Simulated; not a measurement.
Al9ZnGa8N18 (charge +1): geometry relaxation (part 1 of 3)

Al9ZnGa8N18 (defect cell, 36 atoms in the cell, total charge +1), computed with DFT PBE, scalar-relativistic, plane waves, PAW, no spin polarisation.

The structure derives from a Materials Project entry. It belongs to a series of runs on one base structure; here: Zn on a Ga site (c), charge +1, atoms relaxed at the host's cell.

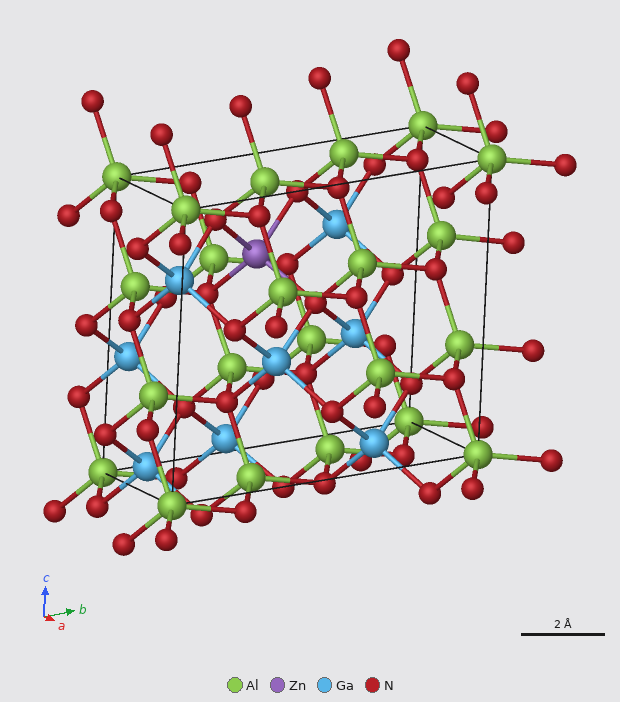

**Figure 1.** The structure as given in the input (ball-and-stick view of the cell of the calculation, seen slightly off an axis; bonded neighbours outside the cell are drawn too). An atom can appear more than once, as a periodic image.

## Input
```yaml
crystal:
  lattice:
    - [4.7583312058, 2.7472238025, 5.1427755772]
    - [-4.7583312058, 2.7472238026, 5.1427755772]
    - [-1.0e-10, -5.4944476051, 5.1427755772]
  atoms:
    - { symbol: Al, position: [0.6670428836, 0.6670649644, 0.6665568645] }
    - { symbol: Al, position: [0.6665604114, 1.0002958356, 0.3332869773] }
    - { symbol: Al, position: [1.0009254892, 0.3322637117, 0.6652814176] }
    - { symbol: Al, position: [0.6670697678, 0.3335870628, 1.0000745563] }
    - { symbol: Al, position: [1.0003507686, 0.666607659, 0.3332938629] }
    - { symbol: Al, position: [0.3322634606, 1.0009273923, 0.665294263] }
    - { symbol: Al, position: [1.0003562826, 1.0003265038, 0.9996271562] }
    - { symbol: Al, position: [0.3322771367, 0.3322959194, 0.3339142101] }
    - { symbol: Al, position: [0.3336347586, 0.667097044, 1.0000866139] }
    - { symbol: Zn, position: [0.3873429861, 0.3833238985, 0.715818217] }
    - { symbol: Ga, position: [0.3874902479, 0.7198944228, 0.3883868109] }
    - { symbol: Ga, position: [0.7198515896, 0.0554818291, 0.7203534314] }
    - { symbol: Ga, position: [0.387402037, 0.0554860207, 0.0528967951] }
    - { symbol: Ga, position: [0.7199046484, 0.3873425113, 0.3884571142] }
    - { symbol: Ga, position: [0.055488676, 0.7198589816, 0.7203081402] }
    - { symbol: Ga, position: [0.7215023951, 0.7215703711, 0.0545412488] }
    - { symbol: Ga, position: [0.0550298598, 0.0549917253, 0.3879478484] }
    - { symbol: Ga, position: [0.0555378496, 0.3872825385, 0.0529136345] }
    - { symbol: "N", position: [0.2529110349, 0.2576213004, 0.5871746907] }
    - { symbol: "N", position: [0.2598256088, 0.5926913934, 0.2597452101] }
    - { symbol: "N", position: [0.5926663184, 0.9267448071, 0.5927959931] }
    - { symbol: "N", position: [0.2598097124, 0.9267474606, 0.9256675953] }
    - { symbol: "N", position: [0.5926966267, 0.2598174829, 0.2597478831] }
    - { symbol: "N", position: [0.926763964, 0.5926661249, 0.5927802451] }
    - { symbol: "N", position: [0.5935655501, 0.5935250222, 0.9265031142] }
    - { symbol: "N", position: [0.9262427635, 0.9262332655, 0.2592375647] }
    - { symbol: "N", position: [0.9267696642, 0.2597963905, 0.9256737862] }
    - { symbol: "N", position: [0.5488781157, 0.5468529032, 0.5401861702] }
    - { symbol: "N", position: [0.5426858886, 0.8763170958, 0.2092696939] }
    - { symbol: "N", position: [0.8747838371, 0.2092410096, 0.5422607085] }
    - { symbol: "N", position: [0.5456550805, 0.2050948114, 0.8808764568] }
    - { symbol: "N", position: [0.8763368819, 0.5426970967, 0.2092538758] }
    - { symbol: "N", position: [0.2092612968, 0.8747418169, 0.5422471691] }
    - { symbol: "N", position: [0.8763456234, 0.8762925301, 0.8756805877] }
    - { symbol: "N", position: [0.2092733419, 0.2092606826, 0.2077687509] }
    - { symbol: "N", position: [0.2071450166, 0.5487288007, 0.8787677114] }
  host:
    lattice:
      - [3.1722208039, 0.0, 0.0]
      - [-1.5861104019, 2.7472238026, 0.0]
      - [0.0, 0.0, 5.1427755772]
    atoms:
      - { symbol: Al, position: [0.0, 0.0, 0.9992953879] }
      - { symbol: Ga, position: [0.6666666667, 0.3333333333, 0.4972710442] }
      - { symbol: "N", position: [0.6666666667, 0.3333333333, 0.1116634289] }
      - { symbol: "N", position: [0.0, 0.0, 0.628170149] }
total_charge: 1
basis:
  ecutwfc: 420
  xc_grid: 2
kpoints:
  mp_grid: { grid: [2, 2, 2], shift: [0.5, 0.5, 0.5] }
hamiltonian:
  xc: pbe
scf:
  occupations: { method: gaussian, width: 0.01 }
output:
  forces: true
  stress: false
  eigenvalues: true
  charged_corrections:
    defect_position: [0.38797924, 0.38797924, 0.72131257]
    epsilon: [[9.311, 0.0, 0.0], [0.0, 9.311, 0.0], [0.0, 0.0, 10.5141]]
  write_density: true
  write_potential: true
  elf: true
  volumetric_format: npy
relax:
  adjacent_minimum: "off"
  f_tol: 0.025
  max_steps: 45
```

Machine: 4 threads of Intel Xeon (Granite Rapids), 32 GiB of memory available, shared host.

Launch command:
```bash
dft run input.yaml --threads 4 --pin off --max-ram 10240MiB --backend cpu --events-out ev --progress --plain --runs-dir out
```

## Output
```
Engine: dft, x86_64-unknown-linux-gnu
Pseudopotentials: kind: paw
Pseudopotential: Al, paw, valence charge 3, recommended cutoff 420 eV (normal), Al.paw
Pseudopotential: Zn, paw, valence charge 12, recommended cutoff 420 eV (normal), Zn.paw
Pseudopotential: Ga, paw, valence charge 13, recommended cutoff 420 eV (normal), Ga.paw
Pseudopotential: N, paw, valence charge 5, recommended cutoff 420 eV (normal), N.paw
Functional definition: PBE
  parameter kappa = 0.804
  parameter beta = 0.06672455060314922
  exchange = pbe_x(kappa = kappa, mu = beta*pi^2/3)
  correlation = pbe_c(beta = beta)
Crystal: 36 atoms, lattice volume = 403.364 Å³
Basis set: ecut = 420 eV, 7913 PW (Γ), exchange–correlation on 108×108×108 points (8 copies of the dense FFT grid, shifted against one another)
Bands: 152, of which v1, the nominal top of the filled ones, is band 116 counted from 1 (115 counted from 0)
Symmetry: 1 space group operations
Space group: P1 (ITA 1), of the structure as read, at distance tolerance 7.4e-5 Å
k-points: 4 of 8 (time reversal used)
Non-local potential: Al, projectors of the file, l = 0: 2, l = 1: 2, l = 2: 1
Non-local potential: Zn, projectors of the file, l = 0: 2, l = 1: 2, l = 2: 3, l = 3: 1
Non-local potential: Ga, projectors of the file, l = 0: 2, l = 1: 2, l = 2: 3, l = 3: 1
Non-local potential: N, projectors of the file, l = 0: 2, l = 1: 2, l = 2: 1
PAW form: soft (Blöchl's): semilocal exchange-correlation on the pseudo side does not see the compensation charge
PAW one-centre angular grid: Al, 110 points (default); XC on 64 Gauss nodes
PAW one-centre angular grid: Zn, 590 points (default); XC on 64 Gauss nodes
PAW one-centre angular grid: Ga, 590 points (default); XC on 64 Gauss nodes
PAW one-centre angular grid: N, 110 points (default); XC on 64 Gauss nodes
Initial density: superposition of atomic densities (neutral atoms scaled as one to the charged cell's electrons: chi_scale 0, normalization atom), corrected by the library's trained network
Initial wavefunctions: pseudopotential atomic-orbital guess
Functional: x = pbe(κ = 0.804, μ = 0.2195149727645171), c = pbe(β = 0.06672455060314922)
SCF iter   1: F=—  HF=-45371.215280 eV  |F-HF|=—  |Δ(HF+E_count)|=         —  Δρ=1.94e-2  dr2=2.10e0  ethr=1.77e-3  ⟨swp⟩=6.0  Hψ=2301  notcnv=0  defer=70
preconditioner: auto → Resta (q_TF=auto, 2.488 Å⁻¹)  ε∞=4.4  [insulator: Δε(μ)=0.023 eV  Ē_g=15.326 eV  σ=0.010 eV  W_gap=0.90  n_scr=94 (ndim 8)  ℏωp=28.2 eV  f_vac=0.000  D(μ)=19.43/eV (n_scr^D=196)  ε∞_Penn≈4.4]
SCF iter   2: F=—  HF=-45370.830345 eV  |F-HF|=—  |Δ(HF+E_count)|=   3.85e-1  Δρ=6.74e-3  dr2=3.29e-1  ethr=9.05e-4  ⟨swp⟩=3.0  Hψ=1079  notcnv=0  defer=117
preconditioner: auto → Kerker (q_TF=auto, 2.488 Å⁻¹)  [metal: Δε(μ)=0.002 eV  Ē_g=15.145 eV  σ=0.010 eV  W_gap=0.10  n_scr=94 (ndim 8)  ℏωp=28.2 eV  f_vac=0.000  D(μ)=65.48/eV (n_scr^D=1118)]
SCF iter   3: F=—  HF=-45370.765185 eV  |F-HF|=—  |Δ(HF+E_count)|=   6.52e-2  Δρ=3.77e-3  dr2=8.31e-2  ethr=1.42e-4  ⟨swp⟩=2.0  Hψ=912  notcnv=0  defer=117
preconditioner: auto → Resta (q_TF=auto, 2.488 Å⁻¹)  ε∞=4.5  [insulator: Δε(μ)=0.010 eV  Ē_g=15.115 eV  σ=0.010 eV  W_gap=0.53  n_scr=94 (ndim 8)  ℏωp=28.2 eV  f_vac=0.000  D(μ)=58.12/eV (n_scr^D=920)  ε∞_Penn≈4.5]
SCF iter   4: F=—  HF=-45370.751718 eV  |F-HF|=—  |Δ(HF+E_count)|=   1.35e-2  Δρ=1.49e-3  dr2=6.03e-3  ethr=3.58e-5  ⟨swp⟩=3.0  Hψ=913  notcnv=0  defer=117
SCF iter   5: F=—  HF=-45370.752352 eV  |F-HF|=—  |Δ(HF+E_count)|=   6.34e-4  Δρ=1.11e-3  dr2=4.69e-3  ethr=2.60e-6  ⟨swp⟩=2.0  Hψ=1087  notcnv=0  defer=117
SCF iter   6: F=—  HF=-45370.751843 eV  |F-HF|=—  |Δ(HF+E_count)|=   5.09e-4  Δρ=2.39e-4  dr2=3.09e-4  ethr=2.02e-6  ⟨swp⟩=2.0  Hψ=718  notcnv=0  defer=117
SCF iter   7: F=—  HF=-45370.751821 eV  |F-HF|=—  |Δ(HF+E_count)|=   2.22e-5  Δρ=1.47e-4  dr2=1.08e-4  ethr=1.33e-7  ⟨swp⟩=2.0  Hψ=884  notcnv=0  defer=117
SCF iter   8: F=-45370.751809 eV  HF=-45370.751816 eV  |F-HF|=6.73e-6  |Δ(HF+E_count)|=   5.72e-6  Δρ=4.04e-5  dr2=8.38e-6  ethr=6.73e-9  ⟨swp⟩=17.2  Hψ=5273  notcnv=0
SCF 1 converged in 8 iterations: F = -45370.751809 eV  dr2 = 8.38e-6
  greatest PAW one-centre occupation: 0.995 electrons in one spin orbital (limit 2), on the Ga atom at site 12 (counted from 0), in its partial waves of l = 2
relax step   1: F+E_penalty+E_count = -45370.75180878 eV  Δ(F+E_penalty+E_count) = +0.000e0 eV  max|allowed force component| = 4.184e-1 eV/Å  Δτ_max = 0.0000 Å  (8 SCF iters, dr2 threshold 1.56e-5 eV, accepted)
Initial density: handed on by an earlier stage of this run
Initial wavefunctions: those handed on with the density
iter 1 solved again at ethr=6.27e-6 eV; its pass at ethr=3.10e-3 eV (dr2=1.45e-2 eV) is discarded
SCF iter   1: F=—  HF=-45370.777599 eV  |F-HF|=—  |Δ(HF+E_count)|=         —  Δρ=2.14e-3  dr2=1.49e-2  ethr=6.27e-6  ⟨swp⟩=2.0  Hψ=1457  notcnv=0  defer=118
preconditioner: auto → Resta (q_TF=auto, 2.488 Å⁻¹)  ε∞=4.5  [insulator: Δε(μ)=0.041 eV  Ē_g=15.009 eV  σ=0.010 eV  W_gap=0.59  n_scr=94 (ndim 8)  ℏωp=28.2 eV  f_vac=0.000  D(μ)=75.26/eV (n_scr^D=1316)  ε∞_Penn≈4.5]
SCF iter   2: F=—  HF=-45370.775437 eV  |F-HF|=—  |Δ(HF+E_count)|=   2.16e-3  Δρ=9.58e-4  dr2=2.26e-3  ethr=6.27e-6  ⟨swp⟩=2.0  Hψ=514  notcnv=0  defer=118
SCF iter   3: F=—  HF=-45370.774959 eV  |F-HF|=—  |Δ(HF+E_count)|=   4.78e-4  Δρ=5.02e-4  dr2=1.14e-3  ethr=9.74e-7  ⟨swp⟩=3.0  Hψ=1100  notcnv=0  defer=118
SCF iter   4: F=—  HF=-45370.774917 eV  |F-HF|=—  |Δ(HF+E_count)|=   4.15e-5  Δρ=9.84e-5  dr2=4.38e-5  ethr=4.91e-7  ⟨swp⟩=1.0  Hψ=490  notcnv=0  defer=118
SCF iter   5: F=—  HF=-45370.774922 eV  |F-HF|=—  |Δ(HF+E_count)|=   4.83e-6  Δρ=5.53e-5  dr2=1.70e-5  ethr=1.89e-8  ⟨swp⟩=2.0  Hψ=931  notcnv=0  defer=118
SCF iter   6: F=-45370.774917 eV  HF=-45370.774919 eV  |F-HF|=2.03e-6  |Δ(HF+E_count)|=   3.26e-6  Δρ=1.83e-5  dr2=2.41e-6  ethr=4.72e-9  ⟨swp⟩=16.0  Hψ=5555  notcnv=0
SCF 2 converged in 6 iterations: F = -45370.774917 eV  dr2 = 2.41e-6
relax step   2: F+E_penalty+E_count = -45370.77491697 eV  Δ(F+E_penalty+E_count) = -2.311e-2 eV  max|allowed force component| = 2.443e-1 eV/Å  Δτ_max = 0.0149 Å  (6 SCF iters, dr2 threshold 1.09e-5 eV, accepted)
SCF iter   1: F=—  HF=-45370.785116 eV  |F-HF|=—  |Δ(HF+E_count)|=         —  Δρ=2.85e-3  dr2=3.70e-2  ethr=7.88e-5  ⟨swp⟩=3.0  Hψ=1216  notcnv=0  defer=118
preconditioner: auto → Kerker (q_TF=auto, 2.488 Å⁻¹)  [metal: Δε(μ)=0.003 eV  Ē_g=15.039 eV  σ=0.010 eV  W_gap=0.14  n_scr=94 (ndim 8)  ℏωp=28.2 eV  f_vac=0.000  D(μ)=65.47/eV (n_scr^D=1118)]
SCF iter   2: F=—  HF=-45370.781599 eV  |F-HF|=—  |Δ(HF+E_count)|=   3.52e-3  Δρ=1.06e-3  dr2=3.97e-3  ethr=1.59e-5  ⟨swp⟩=1.2  Hψ=702  notcnv=0  defer=118
preconditioner: auto → Resta (q_TF=auto, 2.488 Å⁻¹)  ε∞=4.5  [insulator: Δε(μ)=0.045 eV  Ē_g=15.007 eV  σ=0.010 eV  W_gap=0.64  n_scr=94 (ndim 8)  ℏωp=28.2 eV  f_vac=0.000  D(μ)=77.06/eV (n_scr^D=1352)  ε∞_Penn≈4.5]
SCF iter   3: F=—  HF=-45370.780920 eV  |F-HF|=—  |Δ(HF+E_count)|=   6.79e-4  Δρ=9.25e-4  dr2=5.77e-3  ethr=1.71e-6  ⟨swp⟩=2.0  Hψ=733  notcnv=0  defer=118
SCF iter   4: F=—  HF=-45370.780578 eV  |F-HF|=—  |Δ(HF+E_count)|=   3.43e-4  Δρ=2.86e-4  dr2=3.99e-4  ethr=1.71e-6  ⟨swp⟩=1.0  Hψ=490  notcnv=0  defer=118
SCF iter   5: F=—  HF=-45370.780512 eV  |F-HF|=—  |Δ(HF+E_count)|=   6.55e-5  Δρ=1.87e-4  dr2=2.19e-4  ethr=1.72e-7  ⟨swp⟩=2.0  Hψ=711  notcnv=0  defer=118
SCF iter   6: F=—  HF=-45370.780500 eV  |F-HF|=—  |Δ(HF+E_count)|=   1.19e-5  Δρ=5.64e-5  dr2=2.15e-5  ethr=9.44e-8  ⟨swp⟩=1.0  Hψ=490  notcnv=0  defer=118
SCF iter   7: F=-45370.780496 eV  HF=-45370.780499 eV  |F-HF|=2.98e-6  |Δ(HF+E_count)|=   1.67e-6  Δρ=3.08e-5  dr2=3.62e-6  ethr=1.61e-9  ⟨swp⟩=14.8  Hψ=4927  notcnv=0
SCF 3 converged in 7 iterations: F = -45370.780496 eV  dr2 = 3.62e-6
  greatest PAW one-centre occupation: 0.995 electrons in one spin orbital (limit 2), on the Ga atom at site 17 (counted from 0), in its partial waves of l = 2
relax step   3: F+E_penalty+E_count = -45370.78049557 eV  Δ(F+E_penalty+E_count) = -5.579e-3 eV  max|allowed force component| = 1.383e-1 eV/Å  Δτ_max = 0.0185 Å  (7 SCF iters, dr2 threshold 3.73e-6 eV, accepted)
SCF iter   1: F=—  HF=-45370.784444 eV  |F-HF|=—  |Δ(HF+E_count)|=         —  Δρ=8.19e-4  dr2=2.21e-3  ethr=6.44e-5  ⟨swp⟩=2.0  Hψ=856  notcnv=0  defer=118
preconditioner: auto → Resta (q_TF=auto, 2.488 Å⁻¹)  ε∞=4.5  [insulator: Δε(μ)=0.050 eV  Ē_g=15.006 eV  σ=0.010 eV  W_gap=0.65  n_scr=94 (ndim 8)  ℏωp=28.2 eV  f_vac=0.000  D(μ)=77.06/eV (n_scr^D=1352)  ε∞_Penn≈4.5]
SCF iter   2: F=—  HF=-45370.783988 eV  |F-HF|=—  |Δ(HF+E_count)|=   4.57e-4  Δρ=3.77e-4  dr2=5.30e-4  ethr=9.51e-7  ⟨swp⟩=2.0  Hψ=858  notcnv=0  defer=118
SCF iter   3: F=—  HF=-45370.783869 eV  |F-HF|=—  |Δ(HF+E_count)|=   1.18e-4  Δρ=2.03e-4  dr2=1.41e-4  ethr=2.28e-7  ⟨swp⟩=2.0  Hψ=909  notcnv=0  defer=118
SCF iter   4: F=—  HF=-45370.783850 eV  |F-HF|=—  |Δ(HF+E_count)|=   1.96e-5  Δρ=4.57e-5  dr2=6.35e-6  ethr=6.09e-8  ⟨swp⟩=2.0  Hψ=707  notcnv=0  defer=118
iter 5 did not close the SCF: its close was put off for the readings that it lacked (scf_convergence_deferred on its scf_iter line)
SCF iter   5: F=-45370.783847 eV  HF=-45370.783850 eV  |F-HF|=3.00e-6  |Δ(HF+E_count)|=   4.49e-7  Δρ=2.83e-5  dr2=3.00e-6  ethr=2.74e-9  ⟨swp⟩=2.0  Hψ=911  notcnv=0  defer=118
SCF iter   6: F=-45370.783850 eV  HF=-45370.783850 eV  |F-HF|=4.56e-8  |Δ(HF+E_count)|=   3.88e-7  Δρ=5.51e-6  dr2=1.12e-7  ethr=1.29e-9  ⟨swp⟩=13.0  Hψ=4591  notcnv=0
SCF 4 converged in 6 iterations: F = -45370.783850 eV  dr2 = 1.12e-7
relax step   4: F+E_penalty+E_count = -45370.78384968 eV  Δ(F+E_penalty+E_count) = -3.354e-3 eV  max|allowed force component| = 8.060e-3 eV/Å  Δτ_max = 0.0116 Å  (6 SCF iters, dr2 threshold 6.13e-6 eV, accepted)
iter 1 solved again at ethr=9.52e-11 eV; its pass at ethr=3.10e-3 eV (dr2=2.21e-7 eV) is discarded
SCF iter   1: F=—  HF=-45370.783250 eV  |F-HF|=—  |Δ(HF+E_count)|=         —  Δρ=8.95e-6  dr2=2.51e-7  ethr=9.52e-11  ⟨swp⟩=2.0  Hψ=1602  notcnv=0
preconditioner: auto → Resta (q_TF=auto, 2.488 Å⁻¹)  ε∞=4.5  [insulator: Δε(μ)=0.049 eV  Ē_g=15.005 eV  σ=0.010 eV  W_gap=0.67  n_scr=94 (ndim 8)  ℏωp=28.2 eV  f_vac=0.000  D(μ)=77.13/eV (n_scr^D=1358)  ε∞_Penn≈4.5]
SCF iter   2: F=—  HF=-45370.783850 eV  |F-HF|=—  |Δ(HF+E_count)|=   6.00e-4  Δρ=5.20e-6  dr2=1.12e-7  ethr=9.52e-11  ⟨swp⟩=3.0  Hψ=1123  notcnv=0
iter 3 did not close the SCF: its close was put off for the readings that it lacked (scf_convergence_deferred on its scf_iter line)
SCF iter   3: F=-45370.783850 eV  HF=-45370.783850 eV  |F-HF|=7.28e-9  |Δ(HF+E_count)|=  3.78e-10  Δρ=3.16e-6  dr2=4.34e-8  ethr=4.84e-11  ⟨swp⟩=1.0  Hψ=490  notcnv=0
iter 4 did not close the SCF: its close was put off for the readings that it lacked (scf_convergence_deferred on its scf_iter line)
SCF iter   4: F=-45370.783850 eV  HF=-45370.783850 eV  |F-HF|=1.51e-8  |Δ(HF+E_count)|=   7.04e-9  Δρ=2.05e-6  dr2=1.81e-8  ethr=1.87e-11  ⟨swp⟩=2.0  Hψ=953  notcnv=0
iter 5 did not close the SCF: its close was put off for the readings that it lacked (scf_convergence_deferred on its scf_iter line)
SCF iter   5: F=-45370.783850 eV  HF=-45370.783850 eV  |F-HF|=3.06e-10  |Δ(HF+E_count)|=  8.44e-10  Δρ=6.85e-7  dr2=1.14e-9  ethr=7.82e-12  ⟨swp⟩=1.0  Hψ=490  notcnv=0
SCF iter   6: F=-45370.783850 eV  HF=-45370.783850 eV  |F-HF|=2.18e-10  |Δ(HF+E_count)|=  4.37e-11  Δρ=3.81e-7  dr2=4.73e-10  ethr=1.00e-12  ⟨swp⟩=5.0  Hψ=2634  notcnv=0
SCF 5 converged in 6 iterations: F = -45370.783850 eV  dr2 = 4.73e-10
  greatest PAW one-centre occupation: 0.995 electrons in one spin orbital (limit 2), on the Ga atom at site 13 (counted from 0), in its partial waves of l = 2
relax step   5: F+E_penalty+E_count = -45370.78384973 eV  Δ(F+E_penalty+E_count) = -5.237e-8 eV  max|allowed force component| = 8.071e-3 eV/Å  Δτ_max = 0.0000 Å  (6 SCF iters, accepted)
```

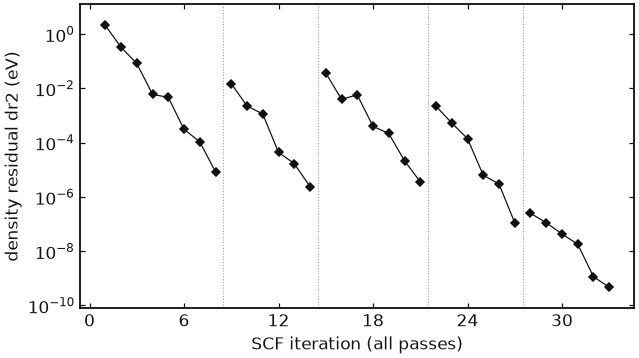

**Figure 2.** Convergence of the self-consistent field: density residual dr2 against the SCF iteration. The dotted lines part the SCF passes of the relaxation: geometry steps, rejected trials and re-solves on a re-selected basis. The 5 passes take 6 to 8 iterations each, 33 in all.

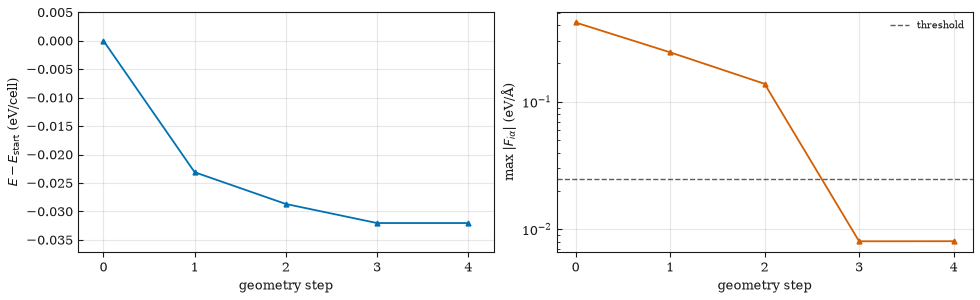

**Figure 3.** Progress of the relaxation, step by step (the first geometry is step 0 here and step 1 in the log).

Timing: the PBE relaxation behind this (36 atoms in its input) took 27 s of wall time on 4 threads of Intel Xeon 6975P-C (Granite Rapids). The machine was shared with other jobs. The program was a development build.
